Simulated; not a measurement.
**CH₅FSi₂: single points with varied inputs**

How do the results and run time of CH₅FSi₂ respond when the settings are drawn wide?

Computed with an electronic-structure code, Gaussian basis. Level: the settings change from run to run.

### Step 1. The geometry

An earlier PBE0-D4 in a triple-zeta def2 set relaxation fixed the geometry.

9 atoms, charge 0, spin multiplicity 1.

Atoms are counted from 1 here; the program's logs count them from 0.

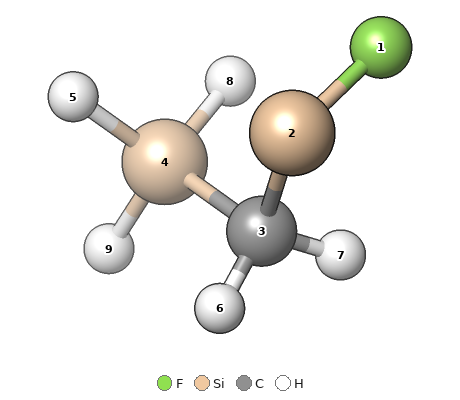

The geometry (fluorine green, silicon light orange, carbon grey, hydrogen white); atoms are numbered from 1 in the order of the file.

### Step 2. PBE0-DH/STO-3G

This run has coordinates scaled by 0.92, relativity set to none.

The input, in.yaml:

```yaml
crystal:
  periodic: [false, false, false]
  atoms:
    - {symbol: F, position_ang: [-0.065573, -0.381735, -2.345813]}
    - {symbol: Si, position_ang: [0.358709, 0.876284, -1.667490]}
    - {symbol: C, position_ang: [0.787188, 0.218349, -0.125690]}
    - {symbol: Si, position_ang: [-0.618590, -0.182206, 0.803998]}
    - {symbol: H, position_ang: [-1.569794, 0.795299, 0.661077]}
    - {symbol: H, position_ang: [1.323003, 0.899146, 0.389109]}
    - {symbol: H, position_ang: [1.332346, -0.623671, -0.231604]}
    - {symbol: H, position_ang: [-1.149027, -1.361761, 0.366948]}
    - {symbol: H, position_ang: [-0.316750, -0.282302, 2.133732]}
basis:
  gaussian: {orbitals: STO-3G}
hamiltonian: {xc: {name: PBE0-DH}, pseudopotentials: {relativity: none}}
output: {forces: true}
```

Command:

```
> dft run in.yaml --threads 2 --pin off --events-out ev --progress --plain --max-ram 4352MiB
```

Log, cut to the lines that bear on the results:

```text
Functional definition: PBE0-DH
  name "PBE0-DH"
  cite "Brémond & Adamo, J. Chem. Phys. 135, 024106 (2011) doi:10.1063/1.3604569"
  cite "Perdew, Burke & Ernzerhof, Phys. Rev. Lett. 77, 3865 (1996) doi:10.1103/PhysRevLett.77.3865"
[...]
408 factors; integrals over basis functions are off by at most 3.6e-5 eV
[...]
mean field -19341.15042484 eV, -710.7741682101 hartree, gradient 8.4e-6 eV, S^2 0.000000; 0 other end points of the search recorded, 0 dependent functions left out
12 core orbitals not correlated: weight in the atoms' cores, before any rotation towards them, 0.999 or more for the frozen orbitals, at most 0.000 for the correlated occupied ones
reference -19341.15043447 eV, -710.7741685640 hartree; 12, 12 occupied and 9, 9 virtual orbitals, 408 factors
second order -4.77956618 eV of doubles, -0.00000000 eV of singles
[...]
Total energy: -19341.74788024 eV, -710.7961242912 hartree
Atom 0 at    -0.065573    -0.381735    -2.345813 Å, force    -2.031487    -6.184259    -3.315147 eV/Å
Atom 1 at     0.358709     0.876284    -1.667490 Å, force     0.867307     8.349541    -1.542954 eV/Å
Atom 2 at     0.787188     0.218349    -0.125690 Å, force    -0.075128    -0.454338     0.496071 eV/Å
Atom 3 at    -0.618590    -0.182206     0.803998 Å, force    -1.404164    -0.270244     1.240477 eV/Å
Atom 4 at    -1.569794     0.795299     0.661077 Å, force    -1.528366     1.427388    -0.165637 eV/Å
Atom 5 at     1.323003     0.899146     0.389109 Å, force     2.329215     2.599759     2.010355 eV/Å
Atom 6 at     1.332346    -0.623671    -0.231604 Å, force     2.429993    -3.285177    -0.233734 eV/Å
Atom 7 at    -1.149027    -1.361761     0.366948 Å, force    -0.956758    -1.938729    -0.664571 eV/Å
Atom 8 at    -0.316750    -0.282302     2.133732 Å, force     0.369389    -0.243940     2.175139 eV/Å
Dipole moment:     0.092229    -0.031691     0.040014 e Å
```

Run time: 0.9 s. Hardware: 2 threads of INTEL XEON PLATINUM 8581C at 2.30GHz, shared host.

Largest force 8.535 eV/Å, dipole 0.51 D.

### Step 3. r2SCAN0/pcseg-2

Options: charge -1, multiplicity 2, relativity set to none, high accuracy.

The input, in.yaml:

```yaml
crystal:
  periodic: [false, false, false]
  atoms:
    - {symbol: F, position_ang: [-0.071275, -0.414929, -2.549797]}
    - {symbol: Si, position_ang: [0.389902, 0.952483, -1.812489]}
    - {symbol: C, position_ang: [0.855639, 0.237336, -0.136619]}
    - {symbol: Si, position_ang: [-0.672380, -0.198050, 0.873910]}
    - {symbol: H, position_ang: [-1.706298, 0.864455, 0.718561]}
    - {symbol: H, position_ang: [1.438047, 0.977332, 0.422945]}
    - {symbol: H, position_ang: [1.448202, -0.677903, -0.251743]}
    - {symbol: H, position_ang: [-1.248943, -1.480175, 0.398856]}
    - {symbol: H, position_ang: [-0.344294, -0.306850, 2.319274]}
basis:
  gaussian: {orbitals: pcseg-2}
total_charge: -1
magnetization: {spin_polarized: true, initial_magnetization: 1}
hamiltonian: {xc: {name: r2SCAN0}, pseudopotentials: {relativity: none}}
accuracy: high
```

The command is unchanged.

Log, cut to the lines that bear on the results:

```text
Functional definition: r2SCAN0
  name "r2SCAN0"
  cite "Bursch, Neugebauer, Ehlert & Grimme, J. Chem. Phys. 156, 134105 (2022) doi:10.1063/5.0086040"
  cite "Furness, Kaplan, Ning, Perdew & Sun, J. Phys. Chem. Lett. 11, 8208 (2020) doi:10.1021/acs.jpclett.0c02405"
  cite "Furness, Kaplan, Ning, Perdew & Sun, J. Phys. Chem. Lett. 11, 9248 (2020) doi:10.1021/acs.jpclett.0c03077"
  parent r2scan
[...]
3615 factors; integrals over basis functions are off by at most 1.1e-8 eV
[...]
mean field -19589.87055267 eV, -719.9144643195 hartree, gradient 6.2e-8 eV, S^2 0.762315; 0 other end points of the search recorded, 0 dependent functions left out
reference -19589.87055721 eV, -719.9144644861 hartree; 25, 24 occupied and 173, 174 virtual orbitals, 3615 factors
Total energy: -19589.87055721 eV, -719.9144644861 hartree
```

It took 20 s on 2 threads of INTEL XEON PLATINUM 8581C at 2.30GHz, shared host; peak memory 1.5 GiB.

⟨S²⟩ 0.762.

### Step 4. r2SCAN/6-31++G**

This run has rVV10 dispersion.

Edit in.yaml of step 3 so:

```diff
@@ -13,6 +13,3 @@
 basis:
-  gaussian: {orbitals: pcseg-2}
-total_charge: -1
-magnetization: {spin_polarized: true, initial_magnetization: 1}
-hamiltonian: {xc: {name: r2SCAN0}, pseudopotentials: {relativity: none}}
-accuracy: high
+  gaussian: {orbitals: "6-31++G**"}
+hamiltonian: {xc: {name: r2SCAN}, dispersion: rvv10}
```

The command is unchanged.

Log, cut to the lines that bear on the results:

```text
Functional definition: r2SCAN+rVV10
  name "r2SCAN+rVV10"
  cite "Furness, Kaplan, Ning, Perdew & Sun, J. Phys. Chem. Lett. 11, 8208 (2020) doi:10.1021/acs.jpclett.0c02405"
  cite "Furness, Kaplan, Ning, Perdew & Sun, J. Phys. Chem. Lett. 11, 9248 (2020) doi:10.1021/acs.jpclett.0c03077"
  cite "Vydrov & Van Voorhis, J. Chem. Phys. 133, 244103 (2010) doi:10.1063/1.3521275"
  cite "Sabatini, Gorni & de Gironcoli, Phys. Rev. B 87, 041108(R) (2013) doi:10.1103/PhysRevB.87.041108"
  cite "Ning et al., Phys. Rev. B 106, 075422 (2022) doi:10.1103/PhysRevB.106.075422"
  parent "r2scan"
[...]
1120 factors; their error is unknown
[...]
mean field -19585.01197941 eV, -719.7359150454 hartree, gradient 3.8e-5 eV, S^2 0.000000; 0 other end points of the search recorded, 0 dependent functions left out
reference -19585.01201060 eV, -719.7359161915 hartree; 24, 24 occupied and 90, 90 virtual orbitals, 1120 factors
Total energy: -19585.01201060 eV, -719.7359161915 hartree
```

Run time: 2 s. Hardware: 2 threads of INTEL XEON PLATINUM 8581C at 2.30GHz, shared host.

### Step 5. PBE/aug-cc-pVTZ

Set apart from the defaults: charge -1, multiplicity 2, coordinates scaled by 1.05, density fitting with cc-pVTZ-jkfit, a point charge of -1.00 e beside it, the search for lower states set to light.

The input, in.yaml:

```yaml
crystal:
  periodic: [false, false, false]
  atoms:
    - {symbol: F, position_ang: [-0.074839, -0.435675, -2.677287]}
    - {symbol: Si, position_ang: [0.409397, 1.000107, -1.903114]}
    - {symbol: C, position_ang: [0.898421, 0.249203, -0.143450]}
    - {symbol: Si, position_ang: [-0.705999, -0.207952, 0.917606]}
    - {symbol: H, position_ang: [-1.791613, 0.907678, 0.754490]}
    - {symbol: H, position_ang: [1.509949, 1.026199, 0.444092]}
    - {symbol: H, position_ang: [1.520612, -0.711798, -0.264330]}
    - {symbol: H, position_ang: [-1.311390, -1.554184, 0.418799]}
    - {symbol: H, position_ang: [-0.361508, -0.322193, 2.435238]}
basis:
  gaussian: {orbitals: aug-cc-pVTZ, fitting: {mean_field: cc-pVTZ-jkfit}, point_charges: [{charge: -1.00, position_ang: [6.060, 0.684, -0.569]}]}
total_charge: -1
magnetization: {spin_polarized: true, initial_magnetization: 1}
hamiltonian: {xc: {name: PBE}}
scf: {lower_state_search: light}
```

Launched as before.

Log:

```text
Functional definition: PBE
  name "PBE"
  cite "Perdew, Burke & Ernzerhof, Phys. Rev. Lett. 77, 3865 (1996) doi:10.1103/PhysRevLett.77.3865"
  parent pbe
  parameter kappa = 0.804
  parameter beta = 0.06672455060314922
  exchange = pbe_x(kappa = kappa, mu = beta*pi^2/3)
  correlation = pbe_c(beta = beta)
550 factors; integrals over basis functions are off by at most 8.4e-1 eV
mean field evaluation 1: about -19572.5765 eV, gradient 3.7e1 eV
mean field evaluation 2: about -19547.1980 eV, gradient 7.1e1 eV
mean field evaluation 4: about -19578.7553 eV, gradient 7.9e0 eV
mean field evaluation 8: about -19579.5257 eV, gradient 6.9e-1 eV
mean field evaluation 16: about -19579.5326 eV, gradient 4.3e-2 eV
mean field evaluation 32: about -19578.5306 eV, gradient 3.9e0 eV
mean field evaluation 64: about -19579.3517 eV, gradient 1.6e0 eV
mean field -19579.53262551 eV, -719.5345525036 hartree, gradient 3.2e-5 eV, S^2 0.752101; 10 other end points of the search recorded, 0 dependent functions left out
reference -19579.53269554 eV, -719.5345550773 hartree; 25, 24 occupied and 282, 283 virtual orbitals, 550 factors
Total energy: -19579.53269554 eV, -719.5345550773 hartree
```

Wall time 19 s (2 threads of INTEL XEON PLATINUM 8581C at 2.30GHz, shared host); peak memory 0.82 GiB.

⟨S²⟩ 0.752.

### Step 6. wB97/cc-pVTZ-DK

Options: charge -1, multiplicity 2, atoms shaken by 0.08 Å, a grid of angular degree 23.

The input, in.yaml:

```yaml
crystal:
  periodic: [false, false, false]
  atoms:
    - {symbol: F, position_ang: [-0.095985, -0.404435, -2.502257]}
    - {symbol: Si, position_ang: [0.429150, 1.017888, -1.823430]}
    - {symbol: C, position_ang: [0.877087, 0.188371, -0.142056]}
    - {symbol: Si, position_ang: [-0.716583, -0.171134, 0.968930]}
    - {symbol: H, position_ang: [-1.622702, 0.912182, 0.703923]}
    - {symbol: H, position_ang: [1.558222, 0.898063, 0.435423]}
    - {symbol: H, position_ang: [1.442799, -0.633399, -0.357336]}
    - {symbol: H, position_ang: [-1.109700, -1.355881, 0.341516]}
    - {symbol: H, position_ang: [-0.398066, -0.424865, 2.399745]}
basis:
  gaussian: {orbitals: cc-pVTZ-DK, final_grid: {core_spheres: 8, valence_spheres: 7, degree: 23}}
total_charge: -1
magnetization: {spin_polarized: true, initial_magnetization: 1}
hamiltonian: {xc: {name: wB97}}
output: {forces: true}
```

Same command.

Log, cut to the lines that bear on the results:

```text
Functional definition: wB97
  name "wB97"
  cite "Chai & Head-Gordon, J. Chem. Phys. 128, 084106 (2008) doi:10.1063/1.2834918"
  cite "Becke, J. Chem. Phys. 107, 8554 (1997) doi:10.1063/1.475007"
[...]
  # The coefficients of nought are those of the uniform gas.
[...]
      + integral(e_c_pw_opposite_spin*poly(b97_u_opposite, 1, cos1, cos2, cos3, cos4))
1149 factors; their error is unknown
396 factors; integrals over basis functions are off by at most 2.7e-5 eV
[...]
mean field -19627.69429413 eV, -721.3044611804 hartree, gradient 1.7e-5 eV, S^2 0.760263; 0 other end points of the search recorded, 0 dependent functions left out
[...]
reference -19627.69428570 eV, -721.3044608705 hartree; 25, 24 occupied and 173, 174 virtual orbitals, 1149 factors
Total energy: -19627.69428570 eV, -721.3044608705 hartree
Relativity: scalar
Atom 0 at    -0.095985    -0.404435    -2.502257 Å, force    -0.524058    -1.181785    -0.719272 eV/Å
Atom 1 at     0.429150     1.017888    -1.823430 Å, force     0.250914     1.311186     0.131188 eV/Å
Atom 2 at     0.877087     0.188371    -0.142056 Å, force    -1.565126     3.422299     2.795761 eV/Å
Atom 3 at    -0.716583    -0.171134     0.968930 Å, force     3.506452     0.891390    -1.393389 eV/Å
Atom 4 at    -1.622702     0.912182     0.703923 Å, force    -0.869755     0.671939     0.307904 eV/Å
Atom 5 at     1.558222     0.898063     0.435423 Å, force    -0.693485    -0.638159    -0.634434 eV/Å
Atom 6 at     1.442799    -0.633399    -0.357336 Å, force     1.442479    -2.701502    -0.379364 eV/Å
Atom 7 at    -1.109700    -1.355881     0.341516 Å, force    -1.245281    -1.821406    -0.435805 eV/Å
Atom 8 at    -0.398066    -0.424865     2.399745 Å, force    -0.302140     0.046037     0.327411 eV/Å
Dipole moment:    -0.186006    -0.504987     0.898906 e Å
```

It took 3.4 s on 2 threads of INTEL XEON PLATINUM 8581C at 2.30GHz, shared host.

Largest force 4.688 eV/Å, ⟨S²⟩ 0.760.

(Continued in part 2 of 2.)

Hardware for the timed runs behind this: 2 threads of Intel Xeon Platinum 8581C. The machines were shared, and the program was a development build.
